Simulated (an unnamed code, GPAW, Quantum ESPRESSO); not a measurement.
# Angle-resolved view of monolayer P, part 3 of 7

How far below the vacuum do the levels of monolayer P lie, and where along the normal do they sit?

unnamed code, Quantum ESPRESSO 7.5 and GPAW 26.7.0; DFT, PBE, plane-wave PAW, default files, scalar-relativistic (the session's first sound run).

So far, ionisation potential, upper face (eV): step 3 (relaxation) 4.90; step 4 (layer-resolved bands, DOS and potential) 4.91.

## 5. The same cell in Quantum ESPRESSO

This step: DFT, PBE, plane waves, ultrasoft GBRV pseudopotentials, scalar-relativistic (Quantum ESPRESSO 7.5).

The main run's cell is run in Quantum ESPRESSO, with other potentials, to see which digits hang on the program.

The input, scf.in:

```
&control
  calculation = 'scf'
  prefix = 'pes'
  outdir = './tmp'
  pseudo_dir = './pp'
  tprnfor = .true.
/
&system
  ibrav = 0
  nat = 4
  ntyp = 1
  ecutwfc = 40.0
  ecutrho = 200.0
  occupations = 'smearing'
  nbnd = 18
  smearing = 'fd'
  degauss = 0.00147
/
&electrons
  conv_thr = 2.4e-08
  mixing_beta = 0.3
  electron_maxstep = 120
  mixing_mode = 'local-TF'
/
ATOMIC_SPECIES
P 30.9738 p_pbe_v1.5.uspp.F.UPF
CELL_PARAMETERS angstrom
 4.421103850 0.000000000 0.000000000
 0.000000000 3.305992952 0.000000000
 0.000000000 0.000000000 17.130768160
ATOMIC_POSITIONS crystal
P 0.417907664 0.000000000 0.561892701
P 0.082092336 0.500000000 0.561892701
P 0.917907664 0.500000000 0.438107299
P 0.582092336 0.000000000 0.438107299
K_POINTS automatic
6 8 1 0 0 0
```

Started as:

```
$ OMP_NUM_THREADS=1 mpirun -n 4 pw.x -nk 4 -in scf.in > scf.out
```

The log of the run:

```text
Program PWSCF v.7.5 starts

     This program is part of the open-source Quantum ESPRESSO suite
     for quantum simulation of materials; please cite
         "P. Giannozzi et al., J. Phys.:Condens. Matter 21 395502 (2009);
         "P. Giannozzi et al., J. Phys.:Condens. Matter 29 465901 (2017);
         "P. Giannozzi et al., J. Chem. Phys. 152 154105 (2020);
          URL
     in publications or presentations arising from this work. More details at

     Parallel version (MPI & OpenMP), running on       4 processor cores
     Number of MPI processes:                 4
     Threads/MPI process:                     1

     MPI processes distributed on     1 nodes
     715883 MiB available memory on the printing compute node when the environment starts

     Current dimensions of program PWSCF are:
     Max number of different atomic species (ntypx) = 10
     Max number of k-points (npk) =  40000
     Max angular momentum in pseudopotentials (lmaxx) =  4
     Message from routine setup:
     using ibrav=0 with symmetry is DISCOURAGED, use correct ibrav instead

     K-points division:     npool     =       4
     Subspace diagonalization in iterative solution of the eigenvalue problem:
     a serial algorithm will be used

     G-vector sticks info
     --------------------
     sticks:   dense  smooth     PW     G-vecs:    dense   smooth      PW
     Sum         833     661    199                80677    57755    9589

     Using Slab Decomposition

     bravais-lattice index     =            0
     lattice parameter (alat)  =       8.3547  a.u.
     unit-cell volume          =    1689.6863 (a.u.)^3
     number of atoms/cell      =            4
     number of atomic types    =            1
     number of electrons       =        20.00
     number of Kohn-Sham states=           18
     kinetic-energy cutoff     =      40.0000  Ry
     charge density cutoff     =     200.0000  Ry
     scf convergence threshold =      2.4E-08
     mixing beta               =       0.3000
     number of iterations used =            8  local-TF  mixing
     Exchange-correlation=  SLA  PW   PBX  PBC
                           (   1   4   3   4   0   0   0)

     celldm(1)=   8.354675  celldm(2)=   0.000000  celldm(3)=   0.000000
     celldm(4)=   0.000000  celldm(5)=   0.000000  celldm(6)=   0.000000

     crystal axes: (cart. coord. in units of alat)
               a(1) = (   1.000000   0.000000   0.000000 )
               a(2) = (   0.000000   0.747775   0.000000 )
               a(3) = (   0.000000   0.000000   3.874772 )

     reciprocal axes: (cart. coord. in units 2 pi/alat)
               b(1) = (  1.000000  0.000000  0.000000 )
               b(2) = (  0.000000  1.337300  0.000000 )
               b(3) = (  0.000000  0.000000  0.258080 )

     PseudoPot. # 1 for P  read from file:
     ./pp/p_pbe_v1.5.uspp.F.UPF
     Pseudo is Ultrasoft + core correction, Zval =  5.0
     Generated by new atomic code, or converted to UPF format
     Using radial grid of  903 points,  6 beta functions with:
                l(1) =   0
                l(2) =   0
                l(3) =   1
                l(4) =   1
                l(5) =   2
                l(6) =   2
     Q(r) pseudized with  8 coefficients,  rinner =    1.300   1.300   1.300
                                                       1.300   1.300

     atomic species   valence    mass     pseudopotential
     P                 5.00    30.97380     P ( 1.00)

      8 Sym. Ops., with inversion, found ( 4 have fractional translation)

   Cartesian axes

     site n.     atom                  positions (alat units)
         1        P      tau(   1) = (   0.4179077   0.0000000   2.1772059  )
         2        P      tau(   2) = (   0.0820923   0.3738877   2.1772059  )
         3        P      tau(   3) = (   0.9179077   0.3738877   1.6975658  )
         4        P      tau(   4) = (   0.5820923   0.0000000   1.6975658  )

     number of k points=    20  Fermi-Dirac smearing, width (Ry)=  0.0015
                       cart. coord. in units 2pi/alat
        k(    1) = (   0.0000000   0.0000000   0.0000000), wk =   0.0416667
        k(    2) = (   0.0000000   0.1671625   0.0000000), wk =   0.0833333
        k(    3) = (   0.0000000   0.3343250   0.0000000), wk =   0.0833333
        k(    4) = (   0.0000000   0.5014874   0.0000000), wk =   0.0833333
        k(    5) = (   0.0000000  -0.6686499   0.0000000), wk =   0.0416667
        k(    6) = (   0.1666667   0.0000000   0.0000000), wk =   0.0833333
        k(    7) = (   0.1666667   0.1671625   0.0000000), wk =   0.1666667
        k(    8) = (   0.1666667   0.3343250   0.0000000), wk =   0.1666667
        k(    9) = (   0.1666667   0.5014874   0.0000000), wk =   0.1666667
        k(   10) = (   0.1666667  -0.6686499   0.0000000), wk =   0.0833333
        k(   11) = (   0.3333333   0.0000000   0.0000000), wk =   0.0833333
        k(   12) = (   0.3333333   0.1671625   0.0000000), wk =   0.1666667
        k(   13) = (   0.3333333   0.3343250   0.0000000), wk =   0.1666667
        k(   14) = (   0.3333333   0.5014874   0.0000000), wk =   0.1666667
        k(   15) = (   0.3333333  -0.6686499   0.0000000), wk =   0.0833333
        k(   16) = (  -0.5000000   0.0000000   0.0000000), wk =   0.0416667
        k(   17) = (  -0.5000000   0.1671625   0.0000000), wk =   0.0833333
        k(   18) = (  -0.5000000   0.3343250   0.0000000), wk =   0.0833333
        k(   19) = (  -0.5000000   0.5014874   0.0000000), wk =   0.0833333
        k(   20) = (  -0.5000000  -0.6686499   0.0000000), wk =   0.0416667

     Dense  grid:    80677 G-vectors     FFT dimensions: (  40,  30, 150)

     Smooth grid:    57755 G-vectors     FFT dimensions: (  36,  30, 135)

     Initial potential from superposition of free atoms

     starting charge      19.9994, renormalised to      20.0000

     negative rho (up, down):  9.570E-05 0.000E+00
     Starting wfcs are   16 randomized atomic wfcs +    2 random wfcs

     Self-consistent Calculation

     iteration #  1     ecut=    40.00 Ry     beta= 0.30
     Davidson diagonalization with overlap
     ethr =  1.00E-02,  avg # of iterations =  5.2

     Threshold (ethr) on eigenvalues was too large:
     Diagonalizing with lowered threshold

     Davidson diagonalization with overlap
     ethr =  3.14E-04,  avg # of iterations =  3.2

     negative rho (up, down):  1.800E-06 0.000E+00

[...]
Davidson diagonalization with overlap
     ethr =  6.55E-06,  avg # of iterations =  4.8

     total energy              =     -62.06310660 Ry
     estimated scf accuracy    <       0.00039210 Ry

     iteration #  6     ecut=    40.00 Ry     beta= 0.30
     Davidson diagonalization with overlap
     ethr =  1.96E-06,  avg # of iterations =  5.2

     negative rho (up, down):  2.350E-04 0.000E+00

     total energy              =     -62.06312721 Ry
     estimated scf accuracy    <       0.00026394 Ry

     iteration #  7     ecut=    40.00 Ry     beta= 0.30
     Davidson diagonalization with overlap
     ethr =  1.32E-06,  avg # of iterations =  5.3

     negative rho (up, down):  3.420E-04 0.000E+00

     total energy              =     -62.06319564 Ry
     estimated scf accuracy    <       0.00006882 Ry

     iteration #  8     ecut=    40.00 Ry     beta= 0.30
     Davidson diagonalization with overlap
     ethr =  3.44E-07,  avg # of iterations =  4.6

     negative rho (up, down):  7.531E-04 0.000E+00

     total energy              =     -62.06331042 Ry
     estimated scf accuracy    <       0.00002949 Ry

     iteration #  9     ecut=    40.00 Ry     beta= 0.30
     Davidson diagonalization with overlap
     ethr =  1.47E-07,  avg # of iterations =  5.5

     negative rho (up, down):  3.216E-04 0.000E+00

     total energy              =     -62.06331762 Ry
     estimated scf accuracy    <       0.00000225 Ry

     iteration # 10     ecut=    40.00 Ry     beta= 0.30
     Davidson diagonalization with overlap
     ethr =  1.12E-08,  avg # of iterations =  6.3

     negative rho (up, down):  2.490E-04 0.000E+00

     total energy              =     -62.06332027 Ry
     estimated scf accuracy    <       0.00000038 Ry

     iteration # 11     ecut=    40.00 Ry     beta= 0.30
     Davidson diagonalization with overlap
     ethr =  1.90E-09,  avg # of iterations =  3.0

     negative rho (up, down):  2.590E-04 0.000E+00

     total energy              =     -62.06332035 Ry
     estimated scf accuracy    <       0.00000003 Ry

     iteration # 12     ecut=    40.00 Ry     beta= 0.30
     Davidson diagonalization with overlap
     ethr =  1.44E-10,  avg # of iterations =  5.0

     negative rho (up, down):  2.640E-04 0.000E+00

     End of self-consistent calculation

          k = 0.0000 0.0000 0.0000 (  7241 PWs)   bands (ev):

   -16.4529 -13.8033 -10.3033  -7.0582  -5.9694  -5.7762  -4.8018  -3.1307
    -3.0826  -1.2614  -0.5142   0.2350   1.3928   2.1570   3.0463   3.1186
     4.1382   4.7805

          k = 0.0000 0.1672 0.0000 (  7239 PWs)   bands (ev):

   -16.2672 -13.6099 -10.4333  -6.9138  -6.0490  -5.8038  -5.6406  -3.8686
    -3.0441  -1.3236  -0.3356   1.2392   1.6275   2.5934   3.2569   3.3005
     3.9792   4.3582

          k = 0.0000 0.3343 0.0000 (  7231 PWs)   bands (ev):

   -15.7157 -13.0323 -11.0499  -7.3744  -6.5366  -6.5178  -5.3269  -4.2097
    -2.9567  -1.7498  -0.0156   0.1866   1.9700   2.3571   3.3431   3.8746
     3.9888   4.3964

          k = 0.0000 0.5015 0.0000 (  7220 PWs)   bands (ev):

   -14.8186 -12.2608 -12.0797  -9.1548  -6.5232  -6.0599  -4.6286  -3.9507
    -3.2817  -2.5569  -0.1900   0.4942   0.6959   1.2709   1.9741   3.5299
     4.8498   5.0196

          k = 0.0000-0.6686 0.0000 (  7180 PWs)   bands (ev):

   -13.6251 -13.6251 -10.7719 -10.7719  -6.0769  -6.0769  -4.0044  -4.0044
    -3.3036  -3.3036   0.0426   0.0426   0.6723   0.6723   2.2715   2.2715
     5.4856   5.4856

          k = 0.1667 0.0000 0.0000 (  7249 PWs)   bands (ev):

   -16.3016 -13.9661 -10.4650  -7.7057  -5.6357  -5.3038  -4.6831  -3.1660
    -2.3923  -2.1319   0.2224   0.3749   1.0982   1.9676   3.2579   3.5056
     4.0896   4.1455

          k = 0.1667 0.1672 0.0000 (  7254 PWs)   bands (ev):

   -16.1170 -13.7798 -10.5164  -7.6302  -5.9905  -5.7014  -4.7287  -4.1536
    -2.4402  -2.0914   0.3088   1.1608   1.7328   2.5133   3.0884   3.4628
     3.6176   4.3166

          k = 0.1667 0.3343 0.0000 (  7220 PWs)   bands (ev):

   -15.5696 -13.2375 -10.9192  -7.8699  -6.9675  -6.2907  -4.6026  -4.4426
    -2.9035  -2.1527   0.5392   0.5566   1.4257   2.7342   3.6668   3.9885
     4.1806   4.5127

          k = 0.1667 0.5015 0.0000 (  7210 PWs)   bands (ev):

[...]
4.5303   5.0491

          k = 0.1667-0.6686 0.0000 (  7206 PWs)   bands (ev):

[...]
5.0457   5.0457

          k = 0.3333 0.0000 0.0000 (  7213 PWs)   bands (ev):

[...]
3.8808   4.3922

          k = 0.3333 0.1672 0.0000 (  7204 PWs)   bands (ev):

[...]
4.0896   4.3962

          k = 0.3333 0.3343 0.0000 (  7212 PWs)   bands (ev):

[...]
4.6986   4.9409

          k = 0.3333 0.5015 0.0000 (  7220 PWs)   bands (ev):

[...]
5.4243   5.4318

          k = 0.3333-0.6686 0.0000 (  7210 PWs)   bands (ev):

[...]
4.8470   4.8470

          k =-0.5000 0.0000 0.0000 (  7200 PWs)   bands (ev):

[...]
4.8276   4.8277

          k =-0.5000 0.1672 0.0000 (  7204 PWs)   bands (ev):

   -15.0302 -15.0302  -9.7783  -9.7783  -5.2130  -5.2130  -4.2714  -4.2714
    -2.1612  -2.1612   1.4074   1.4074   2.0843   2.0843   2.8270   2.8270
     5.0477   5.0477

          k =-0.5000 0.3343 0.0000 (  7194 PWs)   bands (ev):

   -14.5139 -14.5139  -9.7491  -9.7491  -6.7939  -6.7939  -4.1953  -4.1953
    -2.7575  -2.7575   1.6049   1.6049   2.3804   2.3804   4.2808   4.2808
     5.0671   5.0671

          k =-0.5000 0.5015 0.0000 (  7204 PWs)   bands (ev):

   -13.7427 -13.7427 -10.4369 -10.4369  -7.0640  -7.0640  -5.0150  -5.0150
    -2.7986  -2.7986   1.5453   1.5453   2.4768   2.4768   4.3935   4.3935
     5.5490   5.5490

          k =-0.5000-0.6686 0.0000 (  7244 PWs)   bands (ev):

   -13.1935 -13.1935 -11.1152 -11.1152  -6.2890  -6.2890  -6.1570  -6.1570
    -2.5848  -2.5848   1.1471   1.1471   3.0309   3.0309   4.4333   4.4333
     4.8542   4.8542

     the Fermi energy is    -0.8852 ev

!    total energy              =     -62.06332039 Ry
     estimated scf accuracy    <          5.4E-09 Ry
     smearing contrib. (-TS)   =      -0.00000000 Ry
     internal energy E=F+TS    =     -62.06332039 Ry

     The total energy is F=E-TS. E is the sum of the following terms:
     one-electron contribution =    -286.63894971 Ry
     hartree contribution      =     147.03447208 Ry
     xc contribution           =     -23.62258914 Ry
     ewald contribution        =     101.16374638 Ry

     convergence has been achieved in  12 iterations

     negative rho (up, down):  2.640E-04 0.000E+00

     Forces acting on atoms (cartesian axes, Ry/au):

     atom    1 type  1   force =    -0.00011371    0.00000000    0.00358331
     atom    2 type  1   force =     0.00011371    0.00000000    0.00358331
     atom    3 type  1   force =    -0.00011371    0.00000000   -0.00358331
     atom    4 type  1   force =     0.00011371   -0.00000000   -0.00358331

     Total force =     0.007170     Total SCF correction =     0.000130

     XML data file, charge density, pseudopotentials, collected wavefunctions

     Called by init_run:

     Called by electrons:

     Called by c_bands:

     Called by *egterg:

     Called by h_psi:

     General routines

     Parallel routines

=------------------------------------------------------------------------------=
   JOB DONE.
=------------------------------------------------------------------------------=
```

This step gave:

- free energy: -844.4145 eV
- Fermi energy: -0.8852 eV
- gap on the k-mesh: 0.7472 eV

## 6. Quantum ESPRESSO: planar potential

pp.x writes the bare plus Hartree potential and average.x takes its planar mean, whose flat part in the vacuum is the vacuum level.

The input, pp.in:

```
&inputpp
  prefix = 'pes'
  outdir = './tmp'
  filplot = 'v.dat'
  plot_num = 11
/
```

The input, average.in:

```
1
v.dat
1.0
400
3
3.779
```

Started as:

```
$ OMP_NUM_THREADS=1 pp.x -in pp.in > pp.out
$ OMP_NUM_THREADS=1 average.x < average.in > average.out
```

The log of the run:

```text
[banner, memory and clock lines left out]
Program POST-PROC v.7.5 starts

          URL

     ./tmp/pes.save/

     IMPORTANT: XC functional enforced from input :
     Exchange-correlation= PBE
                           (   1   4   3   4   0   0   0)
     Any further DFT definition will be discarded
     Please, verify this is what you really want

     G-vector sticks info

     negative rho (up, down):  2.640E-04 0.000E+00

     Calling punch_plot, plot_num =  11
     Writing data to file  v.dat
     Message from routine chdens:
     namelist plot not found or invalid, exiting
```

Hardware: 1 MPI rank.

This step gave:

| Property | Result |
| --- | --- |
| ionisation potential, upper face | 4.907 eV |
| upper vacuum level less the lowest empty level (Kohn–Sham affinity) | 4.160 eV |
| ionisation potential, lower face | 4.907 eV |

From the valence-band maximum. The planar mean, electrostatic potential by z:

| z (Å) | planar mean, electrostatic potential (eV) |
| --- | --- |
| 0 | 4.91 |
| 1 | 4.91 |
| 2 | 4.91 |
| 3 | 4.91 |
| 4 | 4.91 |
| 5 | 4.87 |
| 6 | 4.24 |
| 7 | -7.20 |
| 8 | -8.38 |
| 9 | -5.01 |
| 10 | -11.0 |
| 11 | 3.92 |
| 12 | 4.86 |
| 13 | 4.90 |
| 14 | 4.91 |
| 15 | 4.91 |
| 16 | 4.91 |
| 17 | 4.91 |

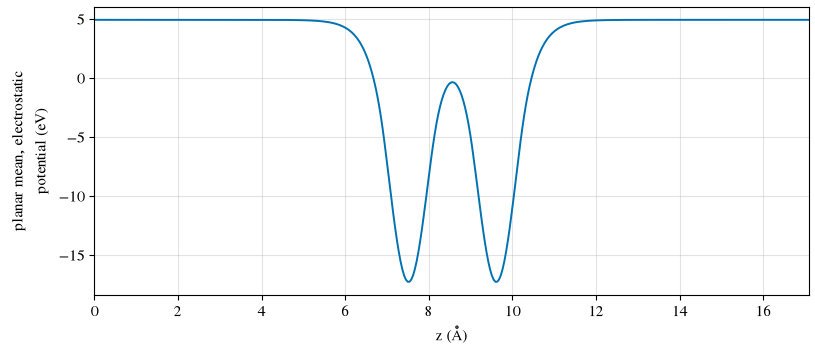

Planar mean, electrostatic potential, plotted against z.

(Continued in part 4 of 7.)

[Logs are printed without paths, hosts, clocks, repeated set-up lines and the standing remarks that a program may print on its own settings, such as how far it seeks lower states.]

[Hosts, paths, dates, database ids (printed as entryN), source tags and the programs' standing remarks are cut or masked in the printed files.]

[Maps of the electrostatic potential energy from the unnamed code leave out the sawtooth potential of an applied field or a dipole correction, so their vacuum need not be flat; work functions include it.]
